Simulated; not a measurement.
**Single-point calculation, with input and output: Mo₃Te₆H**

Mo₃Te₆H (defect cell, 10 atoms in the cell), computed with DFT PBEsol+D3(BJ), scalar-relativistic, plane waves, PAW, PAW set soft_1, no spin polarisation.

The structure derives from a Materials Project entry.

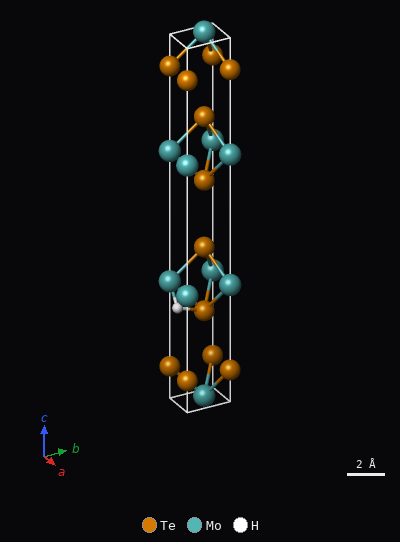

The structure as given in the input (ball-and-stick view of the cell of the calculation, seen slightly off an axis). An atom can appear more than once, as a periodic image.

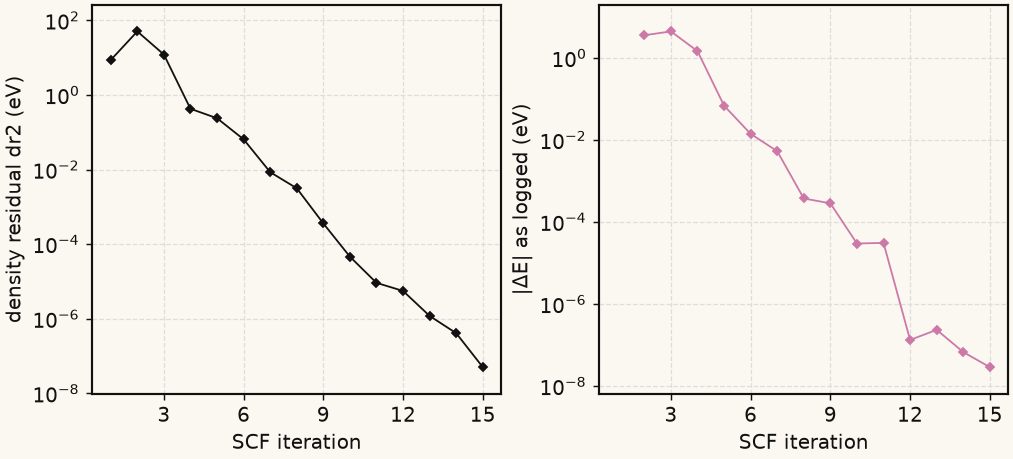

Convergence of the self-consistent field: density residual dr2 and size of the energy change against the SCF iteration. The residual comes down, with one marked jump up, by a factor of about 6, at step 2.

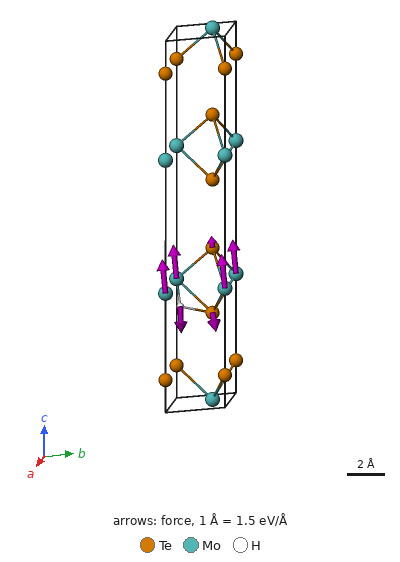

Forces on the atoms as pink arrows (ball-and-stick view of the cell of the calculation, seen slightly off an axis); the smallest are left out. The largest act on Mo8 (2.83 eV/Å); H10 (2.23 eV/Å); Te3 (1.66 eV/Å); Te5 (0.98 eV/Å). Atoms are counted from 1 in the order of the input and aren't labelled in the picture. The geometry is not a stationary point of this energy.

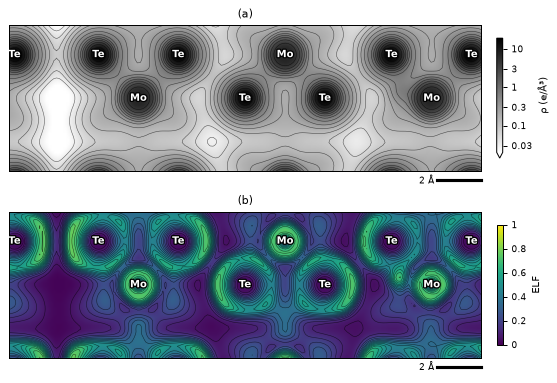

(a) valence electron density; (b) electron localisation function on the (110) plane of the calculation cell. Atoms in the plane: Te and Mo. Te–Mo (2.69 Å): ρ at the midpoint is about 0.47 e/Å³; the ELF is about 0.55 at the midpoint. Away from the nuclei the density in this plane falls to 0.01 e/Å³ at its lowest. The strong features right at Mo lie inside the PAW spheres (semicore, d or f shells) and say nothing about bonding. The fields are those of the smooth PAW valence density.

These pictures come from the run below.

### The input
```yaml
crystal:
  lattice:
    - [3.4334348991, 0.0, 0.0]
    - [-1.7167174496, 2.9734418449, 0.0]
    - [0.0, 0.0, 20.7704276327]
  atoms:
    - { symbol: Te, position: [0.0, 0.0, 0.9125759158] }
    - { symbol: Te, position: [0.3333333333, 0.6666666667, 0.591781375] }
    - { symbol: Te, position: [0.3333333333, 0.6666666667, 0.233305943] }
    - { symbol: Te, position: [0.3333333333, 0.6666666667, 0.766694057] }
    - { symbol: Te, position: [0.3333333333, 0.6666666667, 0.408218625] }
    - { symbol: Te, position: [0.0, 0.0, 0.0874240842] }
    - { symbol: Mo, position: [0.0, 0.0, 0.6791506171] }
    - { symbol: Mo, position: [0.0, 0.0, 0.3208493829] }
    - { symbol: Mo, position: [0.3333333333, 0.6666666667, 0.0] }
    - { symbol: H, position: [0.1976901485, 0.0988450742, 0.2523436355] }
basis:
  ecutwfc: 420
kpoints:
  mp_grid: { grid: [9, 9, 2] }
hamiltonian:
  xc: pbesol
  pseudopotentials: { kind: paw, paw: { folder: soft_1 } }
  dispersion: d3bj
scf:
  occupations: { method: gaussian, width: 0.05 }
output:
  forces: true
  stress: true
  eigenvalues: true
  write_density: true
  write_potential: true
  elf: true
  volumetric_format: npy
```

Launched with:
```bash
dft run input.yaml --threads 4 --pin off --max-ram 8192MiB --backend cpu --events-out ev --progress --plain --runs-dir out
```

### Log
```
Warning: [file] the record states the generating functional pbe (its physics header spells it `PBE`), which answers neither for hamiltonian.xc's functional nor for the pbesol family's — results may be inconsistent (PPs are generated against a specific XC)
Warning: [file] the record states the generating functional pbe (its physics header spells it `PBE`), which answers neither for hamiltonian.xc's functional nor for the pbesol family's — results may be inconsistent (PPs are generated against a specific XC)
Warning: [file] the record states the generating functional pbe (its physics header spells it `PBE`), which answers neither for hamiltonian.xc's functional nor for the pbesol family's — results may be inconsistent (PPs are generated against a specific XC)
Engine: dft, aarch64-unknown-linux-gnu
Pseudopotentials: kind: paw
Pseudopotential: Te, paw, valence charge 16, recommended cutoff 420 eV (normal), [file]
Pseudopotential: Mo, paw, valence charge 14, recommended cutoff 420 eV (normal), [file]
Pseudopotential: H, paw, valence charge 1, recommended cutoff 420 eV (normal), [file]
Functional definition: PBEsol
  exchange = pbesol_x
  correlation = pbesol_c
Crystal: 10 atoms, lattice volume = 212.048 Å³
Basis set: ecut = 420 eV, 4101 PW (Γ), exchange–correlation on 48×48×288 points (8 copies of the dense FFT grid, shifted against one another)
Bands: 84, of which v1, the nominal top of the filled ones, is band 70 counted from 1 (69 counted from 0)
Symmetry: 2 space group operations
Space group: Cm (ITA 8), of the structure as read, at distance tolerance 6.0e-5 Å
k-points: 50 of 162 (time reversal used)
Non-local potential: Te, projectors of the file, l = 0: 2, l = 1: 2, l = 2: 2, l = 3: 1
Non-local potential: Mo, projectors of the file, l = 0: 3, l = 1: 2, l = 2: 2, l = 3: 1
Non-local potential: H, projectors of the file, l = 0: 2, l = 1: 1
PAW form: soft (Blöchl's): semilocal exchange-correlation on the pseudo side does not see the compensation charge
PAW frozen core: Te, regenerated for the run's functional, and the local potential with it (the file was generated under x = pbe(κ = 0.804, μ = 0.2195149727645171), c = pbe(β = 0.06672455060314922))
PAW frozen core: Mo, regenerated for the run's functional, and the local potential with it (the file was generated under x = pbe(κ = 0.804, μ = 0.2195149727645171), c = pbe(β = 0.06672455060314922))
PAW one-centre angular grid: Te, 590 points (default); XC on 64 Gauss nodes
PAW one-centre angular grid: Mo, 590 points (default); XC on 64 Gauss nodes
PAW one-centre angular grid: H, 110 points (default); XC on 64 Gauss nodes
Initial density: superposition of atomic densities (chi_scale 0.1, normalization cell, long waves kept (reshape's long-wave potential 0.09 eV rms))
Initial wavefunctions: pseudopotential atomic-orbital guess
Functional: x = pbesol(κ = 0.804, μ = 0.12345679012345678), c = pbesol(β = 0.046)
SCF iter   1: F=—  HF=-56125.087715 eV  |F-HF|=—  |Δ(HF+E_count)|=         —  Δρ=5.66e-2  dr2=8.70e0  ethr=3.10e-3  ⟨swp⟩=7.0  Hψ=16510  notcnv=0  defer=7
preconditioner: auto → LDOS  [metal: Δε(μ)=0.012 eV  Ē_g=8.134 eV  σ=0.050 eV  W_gap=0.14  n_scr=70 (ndim 8)  ℏωp=18.9 eV  f_vac=0.025  D(μ)=3.57/eV (n_scr^D=10)  β→1.0]
SCF iter   2: F=—  HF=-56128.672750 eV  |F-HF|=—  |Δ(HF+E_count)|=    3.59e0  Δρ=1.01e-1  dr2=5.09e1  ethr=3.10e-3  ⟨swp⟩=3.5  Hψ=9889  notcnv=0  defer=371  recentre
SCF iter   3: F=—  HF=-56124.222981 eV  |F-HF|=—  |Δ(HF+E_count)|=    4.45e0  Δρ=4.24e-2  dr2=1.22e1  ethr=3.10e-3  ⟨swp⟩=3.9  Hψ=9782  notcnv=0  defer=347
SCF iter   4: F=—  HF=-56122.750151 eV  |F-HF|=—  |Δ(HF+E_count)|=    1.47e0  Δρ=1.35e-2  dr2=4.28e-1  ethr=3.10e-3  ⟨swp⟩=3.0  Hψ=5923  notcnv=0  defer=334
SCF iter   5: F=—  HF=-56122.681494 eV  |F-HF|=—  |Δ(HF+E_count)|=   6.87e-2  Δρ=6.83e-3  dr2=2.39e-1  ethr=3.08e-4  ⟨swp⟩=3.3  Hψ=6344  notcnv=0  defer=331
SCF iter   6: F=—  HF=-56122.667387 eV  |F-HF|=—  |Δ(HF+E_count)|=   1.41e-2  Δρ=4.79e-3  dr2=6.49e-2  ethr=1.72e-4  ⟨swp⟩=3.0  Hψ=5206  notcnv=0  defer=330
SCF iter   7: F=—  HF=-56122.662046 eV  |F-HF|=—  |Δ(HF+E_count)|=   5.34e-3  Δρ=2.61e-3  dr2=8.56e-3  ethr=4.67e-5  ⟨swp⟩=1.9  Hψ=4934  notcnv=0  defer=327
SCF iter   8: F=—  HF=-56122.661671 eV  |F-HF|=—  |Δ(HF+E_count)|=   3.75e-4  Δρ=1.08e-3  dr2=3.16e-3  ethr=6.16e-6  ⟨swp⟩=2.0  Hψ=5271  notcnv=0  defer=326
SCF iter   9: F=—  HF=-56122.661385 eV  |F-HF|=—  |Δ(HF+E_count)|=   2.86e-4  Δρ=4.40e-4  dr2=3.60e-4  ethr=2.27e-6  ⟨swp⟩=2.0  Hψ=5187  notcnv=0  defer=326
SCF iter  10: F=—  HF=-56122.661355 eV  |F-HF|=—  |Δ(HF+E_count)|=   2.99e-5  Δρ=1.56e-4  dr2=4.63e-5  ethr=2.59e-7  ⟨swp⟩=2.0  Hψ=5230  notcnv=0  defer=326
SCF iter  11: F=—  HF=-56122.661324 eV  |F-HF|=—  |Δ(HF+E_count)|=   3.10e-5  Δρ=5.43e-5  dr2=9.18e-6  ethr=3.33e-8  ⟨swp⟩=2.0  Hψ=5279  notcnv=0  defer=326
SCF iter  12: F=—  HF=-56122.661324 eV  |F-HF|=—  |Δ(HF+E_count)|=   1.33e-7  Δρ=2.41e-5  dr2=5.58e-6  ethr=6.60e-9  ⟨swp⟩=2.0  Hψ=5210  notcnv=0  defer=326
SCF iter  13: F=—  HF=-56122.661323 eV  |F-HF|=—  |Δ(HF+E_count)|=   2.35e-7  Δρ=1.16e-5  dr2=1.19e-6  ethr=4.01e-9  ⟨swp⟩=2.0  Hψ=4551  notcnv=0  defer=326
SCF iter  14: F=—  HF=-56122.661323 eV  |F-HF|=—  |Δ(HF+E_count)|=   6.74e-8  Δρ=7.43e-6  dr2=4.10e-7  ethr=8.55e-10  ⟨swp⟩=2.0  Hψ=4823  notcnv=0  defer=326
SCF iter  15: F=-56122.661323 eV  HF=-56122.661323 eV  |F-HF|=4.37e-8  |Δ(HF+E_count)|=   2.89e-8  Δρ=3.23e-6  dr2=5.04e-8  ethr=7.19e-11  ⟨swp⟩=15.5  Hψ=31976  notcnv=0
SCF 1 converged in 15 iterations: F = -56122.661323 eV  dr2 = 5.04e-8
  greatest PAW one-centre occupation: 0.999 electrons in one spin orbital (limit 2), on the Te atom at site 2 (counted from 0), in its partial waves of l = 2
SCF converged after 15 iterations
Free energy (F): -56122.661323 eV
Harris-Foulkes:  -56122.661323 eV  (|F-HF|=4.37e-8)
Internal energy: -56122.657098 eV  (E = F + TS)
E sigma→0 (E₀):  -56122.659210 eV
Entropy (-TS):   -0.004225 eV (-0.423 meV/atom)
Fermi energy:    14.109128 eV
--- Per-component energies (eV) ---
  E_band       = -1584.328595
  E_kinetic    = 2340.581649
  E_local      = -13464.453238  (includes V_loc(G=0)·N_el)
  E_nonlocal   = 870.763621
  E_hartree    = 6415.932346
  E_xc         = -1272.730598
  E_vxc        = -1292.814785  (∫ρ·V_xc dr)
  E_paw        = -37031.581031  (= ΣΔE_a)
  E_vpaw       = -2870.271560  (= ΣTr[D̂ρ^β])
  E_aug_tail   = -0.000378  (compensation charges beyond the density's cutoff)
  E_ewald      = -13979.002071
  E_disp       = -5.044165  (pairwise vdW)
  E_core_change = 2.876767  (= ΣΔE_core)
  E_smearing   = -0.004225  (= −TS)
  E_closure    = 0.000000  (closes the sum)
  Σ components = -56122.661323   (vs F -56122.661323, Δ=0.00e0)
--- Forces (eV/Å), atoms counted from 1 ---
  atom   1  Te     0.00265254     0.00153144    -0.03605734
  atom   2  Te     0.00012804     0.00007393    -0.05686911
  atom   3  Te     0.72473904     0.41842828    -1.43656010
  atom   4  Te     0.00140540     0.00081141    -0.00856627
  atom   5  Te    -0.23800151    -0.13741024     0.94519546
  atom   6  Te     0.01316712     0.00760204    -0.00881833
  atom   7  Mo     0.00117223     0.00067679     0.02486825
  atom   8  Mo    -0.70975822    -0.40977910     2.70707313
  atom   9  Mo    -0.00725189    -0.00418688     0.08493983
  atom  10  H      0.21172393     0.12223887    -2.21515835
  max |Σ_I F_I| component: 4.72e-5 eV/Å
--- Stress (GPa, compression-positive) ---
        3.149831      -1.913492      -1.570191
       -1.913492       5.359341      -0.906550
       -1.570191      -0.906550       5.278698
  P = ⅓ Tr σ = 4.5960 GPa (45.960 kbar)
--- Band table (eV; the first three rows and the last of 50) ---
  k-point 0: bands = ["-47.2921", "-47.0982", "-46.9862", "-24.1425", "-24.0929", "-24.0193", "-23.9298", "-23.9179", "-23.2987", "-23.2977", "-23.2319", "-23.2290", "-23.2143", "-23.1983", "-23.1971", "-23.1432", "-23.1426", "-23.1294", "-23.1200", "-23.1198", "-23.0568", "-23.0564", "-23.0415", "-23.0183", "-23.0183", "-22.9779", "-22.9779", "-22.9542", "-22.9541", "-22.9405", "-22.9076", "-22.9071", "-22.8896", "-21.8041", "-21.3453", "-21.3160", "-21.3010", "-21.2300", "-21.1177", "-21.1153", "-21.0025", "-21.0017", "-1.5275", "0.1463", "0.4476", "0.7695", "1.0812", "1.5790", "6.9943", "7.8498", "8.2131", "9.2072", "10.7257", "10.8355", "11.0599", "11.3790", "11.7812", "11.7815", "11.9179", "11.9184", "11.9767", "12.0718", "12.5971", "12.5976", "12.7388", "12.7389", "12.7655", "13.1280", "13.7395", "15.6290", "15.8143", "16.1344", "16.6638", "16.7071", "16.7295", "16.8623", "16.8716", "17.0587", "17.0700", "17.2832", "17.2884", "17.8093", "19.4493", "19.8886"]
  k-point 1: bands = ["-47.2921", "-47.0982", "-46.9862", "-24.1425", "-24.0929", "-24.0193", "-23.9298", "-23.9179", "-23.2987", "-23.2977", "-23.2319", "-23.2290", "-23.2144", "-23.1983", "-23.1971", "-23.1432", "-23.1426", "-23.1294", "-23.1200", "-23.1198", "-23.0568", "-23.0564", "-23.0415", "-23.0183", "-23.0183", "-22.9779", "-22.9779", "-22.9542", "-22.9541", "-22.9406", "-22.9076", "-22.9071", "-22.8896", "-21.8041", "-21.3453", "-21.3160", "-21.3010", "-21.2300", "-21.1177", "-21.1153", "-21.0025", "-21.0017", "-1.5275", "0.1380", "0.4954", "0.6947", "1.1304", "1.5648", "7.0699", "7.5796", "8.4887", "9.2241", "10.2081", "11.0599", "11.3756", "11.5331", "11.7786", "11.7811", "11.8126", "11.9180", "11.9185", "11.9765", "12.5971", "12.5972", "12.7003", "12.7388", "12.7389", "13.1756", "13.7397", "15.6290", "15.8156", "16.1346", "16.6734", "16.7052", "16.7091", "16.8791", "16.8845", "17.0501", "17.0543", "17.2863", "17.2928", "17.8138", "19.5937", "19.8127"]
  k-point 2: bands = ["-47.2905", "-47.0966", "-46.9846", "-24.1380", "-24.0935", "-24.0206", "-23.9297", "-23.9177", "-23.2991", "-23.2949", "-23.2342", "-23.2301", "-23.2128", "-23.1980", "-23.1946", "-23.1447", "-23.1432", "-23.1279", "-23.1213", "-23.1166", "-23.0593", "-23.0572", "-23.0399", "-23.0185", "-23.0149", "-22.9787", "-22.9748", "-22.9568", "-22.9547", "-22.9389", "-22.9103", "-22.9079", "-22.8879", "-21.7939", "-21.3356", "-21.3349", "-21.3065", "-21.2195", "-21.1386", "-21.1199", "-21.0234", "-21.0063", "-1.3330", "0.3368", "0.6312", "0.9265", "1.2263", "1.7087", "7.1974", "7.9896", "8.2768", "8.8946", "10.3050", "10.7157", "11.0524", "11.3794", "11.4688", "11.5225", "11.7270", "11.9356", "11.9802", "12.0765", "12.1938", "12.3565", "12.5027", "12.5289", "12.9348", "13.1499", "13.6332", "15.1565", "15.6079", "15.8409", "16.0749", "16.1442", "16.2193", "16.3266", "16.3823", "16.5141", "16.7942", "16.9604", "17.1439", "18.4347", "19.6975", "20.2321"]
  k-point 49: bands = ["-47.2781", "-47.0845", "-46.9726", "-24.1497", "-24.0757", "-24.0161", "-23.9420", "-23.9055", "-23.3059", "-23.2710", "-23.2487", "-23.2383", "-23.2075", "-23.2006", "-23.1722", "-23.1595", "-23.1481", "-23.1230", "-23.1152", "-23.0934", "-23.0729", "-23.0627", "-23.0285", "-23.0278", "-22.9931", "-22.9836", "-22.9692", "-22.9614", "-22.9474", "-22.9299", "-22.9214", "-22.9134", "-22.8754", "-21.7359", "-21.4512", "-21.3650", "-21.2901", "-21.2556", "-21.1769", "-21.1651", "-21.1392", "-21.0489", "0.4959", "2.6122", "2.6368", "2.7767", "2.9395", "3.0761", "6.2215", "7.5416", "7.7958", "7.9064", "8.2039", "8.3108", "8.4711", "9.5098", "9.6983", "10.1836", "10.3844", "10.8240", "10.8589", "11.1629", "11.4502", "11.6614", "11.8384", "12.0435", "12.5300", "13.0501", "13.3564", "14.3034", "14.9109", "15.0229", "15.1889", "15.2973", "15.3737", "15.6498", "15.9040", "16.2651", "16.5534", "16.7110", "17.0696", "17.5373", "17.9743", "18.1848"]
```

### Results in brief

- outcome: converged
- electrons treated: 139
- free energy: −56122.6613 eV
- Fermi energy: 14.109 eV
- gap on the k-point mesh: none (metallic)
- pressure: 4.60 GPa
- largest force (length of the vector): 2.828 eV/Å
- hardware: 4 threads of Arm Neoverse V2, 24 GiB of memory available, shared host
- wall time: 44 s (CPU time 2.9 min)
- peak memory: 1 GiB

### Remarks

Warnings of the run: the PAW datasets were made with another functional.
